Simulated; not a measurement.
**BeBH₃ (singlet): correlated methods under varied settings at distance B1–Be2 = 4.096 Å**

What do other methods and options give for BeBH₃ (singlet) at this geometry, and how long do they take?

Program: an electronic-structure code, Gaussian basis. Level of theory: the settings change from run to run. These are calculated values, not measurements.

18 further runs of the same task are left out: 4 for a mislabelled method, 10 that didn't finish, 4 set aside as unsound or not needed.

### 1 The system

The geometry derives from a PBE0/def2-TZVP stationary point (not a proven minimum). One bond is set to the value named and the two fragments are kept rigid.

5 atoms, charge 0, spin multiplicity 1.

Atoms are counted from 1 here; the program's logs count them from 0.

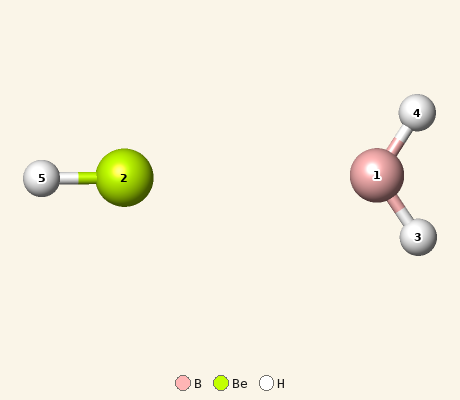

The geometry (boron pink, beryllium green, hydrogen white); atoms are numbered from 1 in the order of the file.

As a file:

```csv
atom,x (Å),y (Å),z (Å)
B1,0.0000,0.0000,1.7972
Be2,0.0000,0.0000,-2.2988
H3,0.0000,1.0032,2.4590
H4,0.0000,-1.0032,2.4590
H5,0.0000,0.0000,-3.6401
```

### 2 CASSCF(8,5)/cc-pVDZ

Contents of in.yaml:

```yaml
crystal:
  periodic: [false, false, false]
  atoms:
    - {symbol: B, position_ang: [0.000000, 0.000000, 1.797176]}
    - {symbol: Be, position_ang: [0.000000, 0.000000, -2.298824]}
    - {symbol: H, position_ang: [0.000000, 1.003181, 2.459032]}
    - {symbol: H, position_ang: [0.000000, -1.003180, 2.459032]}
    - {symbol: H, position_ang: [0.000000, 0.000000, -3.640053]}
basis:
  gaussian: {orbitals: cc-pVDZ}
correlation: {active_space: {window: {electrons: 8, orbitals: 5}}}
```

Started as:

```sh
$ dft run in.yaml --threads 1 --pin off --events-out ev --progress --plain --max-ram 2393MiB
```

Output:

```text
Functional definition: HF
  name "HF"
  cite "Fock, Z. Phys. 61, 126 (1930) doi:10.1007/BF01340294"
  parent pbe
  exchange = exact_x
  correlation = 0
393 factors; integrals over basis functions are off by at most 1.1e-3 eV
mean field evaluation 1: about -1108.6398 eV, gradient 1.5e1 eV
mean field evaluation 2: about -1108.6527 eV, gradient 1.5e1 eV
mean field evaluation 4: about -1110.8731 eV, gradient 2.7e0 eV
mean field evaluation 8: about -1110.9562 eV, gradient 1.1e-1 eV
mean field evaluation 16: about -1105.3725 eV, gradient 2.3e-1 eV
mean field evaluation 32: about -1105.3729 eV, gradient 1.2e-3 eV
mean field -1110.95629705 eV, -40.8268908832 hartree, gradient 8.0e-6 eV, S^2 0.000000; 3 other end points of the search recorded, 0 dependent functions left out
reference -1110.95629705 eV, -40.8268908832 hartree; 6, 6 occupied and 37, 37 virtual orbitals, 393 factors
state -1113.04665385 eV, -40.9037100790 hartree
Total energy: -1113.04665385 eV, -40.9037100790 hartree
```

Wall time 0.39 s (1 thread of Arm Neoverse V1, shared host).

From the report: 25 determinants; active occupations 2.00, 2.00, 2.00, 1.43, 0.57.

### 3 BCCD(T) on RHF/def2-mTZVP

Changes to in.yaml since step 2:

```diff
@@ -9,3 +9,4 @@
 basis:
-  gaussian: {orbitals: cc-pVDZ}
-correlation: {active_space: {window: {electrons: 8, orbitals: 5}}}
+  gaussian: {orbitals: def2-mTZVP, point_charges: [{charge: -0.50, position_ang: [3.720, 0.253, 0.695]}]}
+magnetization: {spin_polarized: false}
+correlation: {method: bccd_t, electrons: valence}
```

Launched as before.

Output (excerpt; [...] marks lines left out):

```text
Functional definition: HF
  name "HF"
  cite "Fock, Z. Phys. 61, 126 (1930) doi:10.1007/BF01340294"
  parent pbe
[...]
430 factors; integrals over basis functions are off by at most 9.4e-4 eV
[...]
mean field -1110.99925513 eV, -40.8284695638 hartree, gradient 2.5e-6 eV, S^2 0.000000; 2 other end points of the search recorded, 0 dependent functions left out; unrestricted orbitals would lower it
[...]
determinant -1110.99925513 eV, -40.8284695638 hartree, with singles and doubles -1115.86652887 eV, -41.0073385745 hartree
determinant -1107.81764071 eV, -40.7115473903 hartree, with singles and doubles -1114.24051604 eV, -40.9475837051 hartree
[...]
unrestricted determinant -1113.02190055 eV, -40.9028004118 hartree, S^2 0.9607
1 core orbitals not correlated: weight in the atoms' cores, before any rotation towards them, 1.000 or more for the frozen orbitals, at most 0.000 for the correlated occupied ones
reference -1110.99925513 eV, -40.8284695638 hartree; 5, 5 occupied and 33, 33 virtual orbitals, 430 factors
second order -3.46983593 eV of doubles, -0.00000000 eV of singles
cycle   1  -3.96863378 eV  change   -8.5e-1 eV  update   1.3e-1
[...]
cycle  17  -4.87612472 eV  change    3.1e-6 eV  update   2.9e-6
perturbative correction -0.30014064 eV, -0.0110299650 hartree
WARN: these amplitudes may be one of several solutions (largest doubles amplitude 0.52, level shift 2.04 eV)
Total energy: -1116.17552049 eV, -41.0186938071 hartree
```

Wall time 1.2 s (1 thread of Arm Neoverse V1, shared host).

From the report: correlation -5.1763 eV; largest double amplitude 0.52. The report flags that the cluster equations may have other roots.

### 4 CISDT/STO-3G

Changes to in.yaml since step 3:

```diff
@@ -9,4 +9,6 @@
 basis:
-  gaussian: {orbitals: def2-mTZVP, point_charges: [{charge: -0.50, position_ang: [3.720, 0.253, 0.695]}]}
-magnetization: {spin_polarized: false}
-correlation: {method: bccd_t, electrons: valence}
+  gaussian: {orbitals: STO-3G}
+correlation: {active_space: {ras: {orbitals: [6, 0, 7], electrons: 12, max_holes: 3, max_particles: 3}, fixed_orbitals: true}}
+accuracy: high
+scf: {lower_state_search: light}
+output: {forces: true}
```

The command is unchanged.

Output (excerpt; [...] marks lines left out):

```text
Functional definition: HF
  name "HF"
  cite "Fock, Z. Phys. 61, 126 (1930) doi:10.1007/BF01340294"
  parent pbe
[...]
193 factors; integrals over basis functions are off by at most 3.4e-8 eV
[...]
mean field -1093.66934341 eV, -40.1916070545 hartree, gradient 2.0e-8 eV, S^2 0.000000; 0 other end points of the search recorded, 0 dependent functions left out
reference -1093.66934341 eV, -40.1916070545 hartree; 6, 6 occupied and 7, 7 virtual orbitals, 193 factors
state -1098.91757773 eV, -40.3844761086 hartree
[...]
Total energy: -1098.91757773 eV, -40.3844761086 hartree
Atom 0 at     0.000000     0.000000     1.797176 Å, force     0.000000    -0.000000     1.188480 eV/Å
Atom 1 at     0.000000     0.000000    -2.298824 Å, force     0.000000     0.000000     0.081801 eV/Å
Atom 2 at     0.000000     1.003181     2.459032 Å, force    -0.000000    -0.224617    -0.821547 eV/Å
Atom 3 at     0.000000    -1.003180     2.459032 Å, force    -0.000000     0.224617    -0.821547 eV/Å
Atom 4 at     0.000000     0.000000    -3.640053 Å, force    -0.000000    -0.000000     0.372813 eV/Å
Dipole moment:    -0.000000    -0.000000     0.067979 e Å
```

It took 0.72 s on 1 thread of Arm Neoverse V1, shared host.

From the report: 7,867 determinants.

### 5 CCSD(T) on UHF/cc-pVDZ

Changes to in.yaml since step 4:

```diff
@@ -9,6 +9,5 @@
 basis:
-  gaussian: {orbitals: STO-3G}
-correlation: {active_space: {ras: {orbitals: [6, 0, 7], electrons: 12, max_holes: 3, max_particles: 3}, fixed_orbitals: true}}
+  gaussian: {orbitals: cc-pVDZ}
+magnetization: {spin_polarized: true, initial_magnetization: 0}
+correlation: {method: ccsd_t, electrons: outside_noble_gas}
 accuracy: high
-scf: {lower_state_search: light}
-output: {forces: true}
```

The command is unchanged.

Output (excerpt; [...] marks lines left out):

```text
Functional definition: HF
  name "HF"
  cite "Fock, Z. Phys. 61, 126 (1930) doi:10.1007/BF01340294"
  parent pbe
[...]
868 factors; integrals over basis functions are off by at most 8.2e-9 eV
[...]
mean field -1112.94128595 eV, -40.8998378801 hartree, gradient 9.6e-8 eV, S^2 0.956382; 10 other end points of the search recorded, 0 dependent functions left out
determinant -1112.94128595 eV, -40.8998378801 hartree, with singles and doubles -1116.38481071 eV, -41.0263850807 hartree
determinant -1111.09850272 eV, -40.8321168454 hartree, with singles and doubles -1114.68087742 eV, -40.9637666873 hartree
determinant -1110.35924021 eV, -40.8049494492 hartree, with singles and doubles -1113.86229272 eV, -40.9336842543 hartree
determinant -1110.34551407 eV, -40.8044450227 hartree, with singles and doubles -1113.84327516 eV, -40.9329853721 hartree
determinant -1109.46525472 eV, -40.7720960884 hartree, with singles and doubles -1114.95321952 eV, -40.9737750749 hartree
determinant -1110.95630805 eV, -40.8268912876 hartree, with singles and doubles -1116.20472745 eV, -41.0197671429 hartree
2 core orbitals not correlated: weight in the atoms' cores, before any rotation towards them, 1.000 or more for the frozen orbitals, at most 0.000 for the correlated occupied ones
reference -1112.94128595 eV, -40.8998378801 hartree; 4, 4 occupied and 37, 37 virtual orbitals, 868 factors
second order -2.58393264 eV of doubles, -0.00000000 eV of singles
cycle   1  -3.41863399 eV  change   -1.5e-1 eV  update   1.7e-2
[...]
cycle  34  -3.44443556 eV  change  -2.5e-10 eV  update  2.2e-10
perturbative correction -0.05835342 eV, -0.0021444487 hartree
Total energy: -1116.44407494 eV, -41.0285630009 hartree
```

Wall time 4.7 s (1 thread of Arm Neoverse V1, shared host).

From the report: ⟨S²⟩ of the determinant 0.956 (pure singlet: 0.00); correlation -3.5028 eV; T1 0.022; largest double amplitude 0.13. The determinant is far from a pure spin state, so its energy mixes those of several spin states (harmless only where they are near-degenerate, as at dissociation).

### 6 CCSDT(Q)/B on RHF/def2-SVP

Changes to in.yaml since step 5:

```diff
@@ -9,5 +9,4 @@
 basis:
-  gaussian: {orbitals: cc-pVDZ}
-magnetization: {spin_polarized: true, initial_magnetization: 0}
-correlation: {method: ccsd_t, electrons: outside_noble_gas}
-accuracy: high
+  gaussian: {orbitals: def2-SVP}
+magnetization: {spin_polarized: false}
+correlation: {method: ccsdt_q_b, electrons: outside_noble_gas}
```

The command is unchanged.

Output (excerpt; [...] marks lines left out):

```text
Functional definition: HF
  name "HF"
  cite "Fock, Z. Phys. 61, 126 (1930) doi:10.1007/BF01340294"
  parent pbe
[...]
717 factors; integrals over basis functions are off by at most 2.4e-7 eV
[...]
mean field -1110.01873428 eV, -40.7924360870 hartree, gradient 2.2e-6 eV, S^2 0.000000; 4 other end points of the search recorded, 0 dependent functions left out; unrestricted orbitals would lower it
[...]
determinant -1110.01873428 eV, -40.7924360870 hartree, with singles and doubles -1115.02898557 eV, -40.9765594258 hartree
determinant -1106.66891537 eV, -40.6693325128 hartree, with singles and doubles -1113.23501966 eV, -40.9106323947 hartree
determinant -1104.39181568 eV, -40.5856506425 hartree, with singles and doubles -1109.89464115 eV, -40.7878757485 hartree
[...]
unrestricted determinant -1111.92671314 eV, -40.8625530169 hartree, S^2 0.9528
2 core orbitals not correlated: weight in the atoms' cores, before any rotation towards them, 1.000 or more for the frozen orbitals, at most 0.000 for the correlated occupied ones
reference -1110.01873428 eV, -40.7924360870 hartree; 4, 4 occupied and 32, 32 virtual orbitals, 717 factors
second order -3.58100583 eV of doubles, -0.00000000 eV of singles
cycle   1  -4.11655685 eV  change   -8.9e-1 eV  update   1.3e-1
[...]
cycle  21  -5.32747475 eV  change   -7.4e-8 eV  update   1.5e-7
perturbative correction -0.01647059 eV, -0.0006052829 hartree
WARN: these amplitudes may be one of several solutions (largest doubles amplitude 0.59, level shift 2.02 eV)
Total energy: -1115.36267962 eV, -40.9888224560 hartree
```

It took 5.5 s on 1 thread of Arm Neoverse V1, shared host.

From the report: correlation -5.3439 eV; T1 0.043; largest double amplitude 0.59. The report flags that the cluster equations may have other roots.

### 7 MP2 on UHF/def2-mTZVP

Changes to in.yaml since step 6:

```diff
@@ -9,4 +9,5 @@
 basis:
-  gaussian: {orbitals: def2-SVP}
-magnetization: {spin_polarized: false}
-correlation: {method: ccsdt_q_b, electrons: outside_noble_gas}
+  gaussian: {orbitals: def2-mTZVP}
+magnetization: {spin_polarized: true, initial_magnetization: 0}
+correlation: {method: mp2, electrons: all}
+output: {forces: true}
```

Same command.

Output (excerpt; [...] marks lines left out):

```text
Functional definition: HF
  name "HF"
  cite "Fock, Z. Phys. 61, 126 (1930) doi:10.1007/BF01340294"
  parent pbe
[...]
430 factors; integrals over basis functions are off by at most 9.4e-4 eV
[...]
mean field -1112.93590368 eV, -40.8996400852 hartree, gradient 2.1e-6 eV, S^2 0.956228; 9 other end points of the search recorded, 0 dependent functions left out
reference -1112.93590368 eV, -40.8996400852 hartree; 6, 6 occupied and 33, 33 virtual orbitals, 430 factors
second order -2.72047976 eV of doubles, -0.00000000 eV of singles
[...]
Total energy: -1115.65638344 eV, -40.9996158724 hartree
Atom 0 at     0.000000     0.000000     1.797176 Å, force    -0.000000    -0.000000     1.342801 eV/Å
Atom 1 at     0.000000     0.000000    -2.298824 Å, force    -0.000000     0.000000     0.516976 eV/Å
Atom 2 at     0.000000     1.003181     2.459032 Å, force     0.000000     0.038706    -0.729972 eV/Å
Atom 3 at     0.000000    -1.003180     2.459032 Å, force    -0.000000    -0.038706    -0.729972 eV/Å
Atom 4 at     0.000000     0.000000    -3.640053 Å, force     0.000000    -0.000000    -0.399832 eV/Å
Dipole moment:    -0.000000    -0.000000     0.085505 e Å
```

Wall time 0.69 s (1 thread of Arm Neoverse V1, shared host).

From the report: ⟨S²⟩ of the determinant 0.956 (pure singlet: 0.00). The determinant is far from a pure spin state, so its energy mixes those of several spin states (harmless only where they are near-degenerate, as at dissociation).

### 8 BCCD(T) on UHF/cc-pVDZ

Changes to in.yaml since step 7:

```diff
@@ -9,5 +9,7 @@
 basis:
-  gaussian: {orbitals: def2-mTZVP}
+  gaussian: {orbitals: cc-pVDZ}
 magnetization: {spin_polarized: true, initial_magnetization: 0}
-correlation: {method: mp2, electrons: all}
+hamiltonian: {pseudopotentials: {relativity: none}}
+correlation: {method: bccd_t, electrons: all}
+scf: {omitted_lower_state_checks: [cluster_reference]}
 output: {forces: true}
```

Launched as before.

Output (excerpt; [...] marks lines left out):

```text
Functional definition: HF
  name "HF"
  cite "Fock, Z. Phys. 61, 126 (1930) doi:10.1007/BF01340294"
  parent pbe
[...]
393 factors; integrals over basis functions are off by at most 1.1e-3 eV
[...]
mean field -1112.94123396 eV, -40.8998359692 hartree, gradient 8.9e-7 eV, S^2 0.956381; 7 other end points of the search recorded, 0 dependent functions left out
reference -1112.94123396 eV, -40.8998359692 hartree; 6, 6 occupied and 37, 37 virtual orbitals, 393 factors
second order -2.64579996 eV of doubles, -0.00000000 eV of singles
cycle   1  -3.23771994 eV  change   -5.9e-1 eV  update   5.7e-2
[...]
cycle  19  -3.50079171 eV  change   -4.3e-7 eV  update   6.2e-7
perturbative correction -0.06372472 eV, -0.0023418402 hartree
WARN: the results are in doubt because among natural orbitals the method converges to other amplitudes
[...]
Total energy: -1116.50575039 eV, -41.0308295320 hartree
Atom 0 at     0.000000     0.000000     1.797176 Å, force    -0.000000     0.000000     0.426135 eV/Å
Atom 1 at     0.000000     0.000000    -2.298824 Å, force    -0.000000     0.000000     0.527400 eV/Å
Atom 2 at     0.000000     1.003181     2.459032 Å, force     0.000000     0.592449    -0.369127 eV/Å
Atom 3 at     0.000000    -1.003180     2.459032 Å, force    -0.000000    -0.592449    -0.369127 eV/Å
Atom 4 at     0.000000     0.000000    -3.640053 Å, force     0.000000    -0.000000    -0.215281 eV/Å
Dipole moment:     0.000000     0.000000     0.054187 e Å
In doubt: among natural orbitals the method converges to other amplitudes
Checks for a lower state left out: cluster_reference
```

Wall time 6 s (1 thread of Arm Neoverse V1, shared host).

From the report: ⟨S²⟩ of the determinant 0.956 (pure singlet: 0.00); correlation -3.5645 eV; largest double amplitude 0.14. The determinant is far from a pure spin state, so its energy mixes those of several spin states (harmless only where they are near-degenerate, as at dissociation). Mind the lines of doubt at the end of the log.

### 9 BCCD(T) on RHF/STO-3G

Changes to in.yaml since step 8:

```diff
@@ -9,7 +9,4 @@
 basis:
-  gaussian: {orbitals: cc-pVDZ}
-magnetization: {spin_polarized: true, initial_magnetization: 0}
-hamiltonian: {pseudopotentials: {relativity: none}}
+  gaussian: {orbitals: STO-3G}
+magnetization: {spin_polarized: false}
 correlation: {method: bccd_t, electrons: all}
-scf: {omitted_lower_state_checks: [cluster_reference]}
-output: {forces: true}
```

Launched as before.

Output (excerpt; [...] marks lines left out):

```text
Functional definition: HF
  name "HF"
  cite "Fock, Z. Phys. 61, 126 (1930) doi:10.1007/BF01340294"
  parent pbe
[...]
156 factors; integrals over basis functions are off by at most 1.8e-3 eV
[...]
mean field -1093.66929058 eV, -40.1916051131 hartree, gradient 3.1e-6 eV, S^2 0.000000; 1 other end points of the search recorded, 0 dependent functions left out; unrestricted orbitals would lower it
[...]
determinant -1093.66929058 eV, -40.1916051131 hartree, with singles and doubles -1098.65104360 eV, -40.3746811598 hartree
determinant -1091.47547383 eV, -40.1109838344 hartree, with singles and doubles -1097.58454592 eV, -40.3354880929 hartree
[...]
unrestricted determinant -1097.75748208 eV, -40.3418433798 hartree, S^2 0.9910
reference -1093.66929058 eV, -40.1916051131 hartree; 6, 6 occupied and 7, 7 virtual orbitals, 156 factors
second order -3.71442219 eV of doubles, -0.00000000 eV of singles
cycle   1  -3.08024950 eV  change    -1.2e0 eV  update   1.5e-1
[...]
cycle  16  -5.60100397 eV  change    1.1e-6 eV  update   1.8e-6
perturbative correction -0.17920638 eV, -0.0065857130 hartree
WARN: these amplitudes may be one of several solutions (largest doubles amplitude 0.76, level shift 9.31 eV)
Total energy: -1099.44950093 eV, -40.4040239254 hartree
```

It took 0.36 s on 1 thread of Arm Neoverse V1, shared host.

From the report: correlation -5.7802 eV; largest double amplitude 0.76. The report flags that the cluster equations may have other roots.

### 10 CCSD on UHF/6-31G

Changes to in.yaml since step 9:

```diff
@@ -9,4 +9,4 @@
 basis:
-  gaussian: {orbitals: STO-3G}
-magnetization: {spin_polarized: false}
-correlation: {method: bccd_t, electrons: all}
+  gaussian: {orbitals: 6-31G}
+magnetization: {spin_polarized: true, initial_magnetization: 0}
+correlation: {method: ccsd, electrons: valence}
```

Same command.

Output (excerpt; [...] marks lines left out):

```text
Functional definition: HF
  name "HF"
  cite "Fock, Z. Phys. 61, 126 (1930) doi:10.1007/BF01340294"
  parent pbe
[...]
347 factors; integrals over basis functions are off by at most 2.7e-4 eV
[...]
mean field -1112.39652128 eV, -40.8798181477 hartree, gradient 2.9e-6 eV, S^2 0.960901; 8 other end points of the search recorded, 0 dependent functions left out
determinant -1112.39652128 eV, -40.8798181477 hartree, with singles and doubles -1114.55381352 eV, -40.9590971751 hartree
determinant -1110.56232547 eV, -40.8124126949 hartree, with singles and doubles -1112.88921753 eV, -40.8979244008 hartree
determinant -1109.76547736 eV, -40.7831290668 hartree, with singles and doubles -1111.97949116 eV, -40.8644925733 hartree
determinant -1109.75531537 eV, -40.7827556207 hartree, with singles and doubles -1111.96513480 eV, -40.8639649867 hartree
determinant -1110.24154267 eV, -40.8006241443 hartree, with singles and doubles -1114.41941966 eV, -40.9541582921 hartree
1 core orbitals not correlated: weight in the atoms' cores, before any rotation towards them, 1.000 or more for the frozen orbitals, at most 0.000 for the correlated occupied ones
reference -1112.39652128 eV, -40.8798181477 hartree; 5, 5 occupied and 18, 18 virtual orbitals, 347 factors
second order -1.52451705 eV of doubles, -0.00000000 eV of singles
cycle   1  -2.15774930 eV  change   -4.6e-4 eV  update   4.3e-3
[...]
cycle  11  -2.17836207 eV  change    3.0e-6 eV  update   3.9e-6
Total energy: -1114.57488335 eV, -40.9598714771 hartree
```

Wall time 0.87 s (1 thread of Arm Neoverse V1, shared host).

From the report: ⟨S²⟩ of the determinant 0.961 (pure singlet: 0.00); correlation -2.1784 eV; T1 0.021; largest double amplitude 0.18. The determinant is far from a pure spin state, so its energy mixes those of several spin states (harmless only where they are near-degenerate, as at dissociation).

### 11 All runs side by side

 † marks a result that the program doubts.

```csv
level,correlated,functions,energy (eV),time
"CASSCF(8,5)/cc-pVDZ",,43,-1113.0467,0.39 s
BCCD(T) on RHF/def2-mTZVP (beside a point charge) †,valence,39,-1116.1755,1.2 s
CISDT/STO-3G,all,13,-1098.9176,0.72 s
CCSD(T) on UHF/cc-pVDZ,outside noble gas,43,-1116.4441,4.7 s
CCSDT(Q)/B on RHF/def2-SVP †,outside noble gas,38,-1115.3627,5.5 s
MP2 on UHF/def2-mTZVP,all,39,-1115.6564,0.69 s
BCCD(T) on UHF/cc-pVDZ †,all,43,-1116.5058,6 s
BCCD(T) on RHF/STO-3G †,all,13,-1099.4495,0.36 s
CCSD on UHF/6-31G,valence,24,-1114.5749,0.87 s
```

### 12 What came out

| quantity | value |
| --- | --- |
| runs | 9 |
| quickest | BCCD(T) on RHF/STO-3G †, 0.36 s |
| slowest | BCCD(T) on UHF/cc-pVDZ †, 6 s |

What this shows: Total energies in different bases, with other cores or another treatment of relativity can't be set against each other. BCCD(T) on UHF/cc-pVDZ † took 17 times as long as BCCD(T) on RHF/STO-3G †; the jobs differ in more than the method.
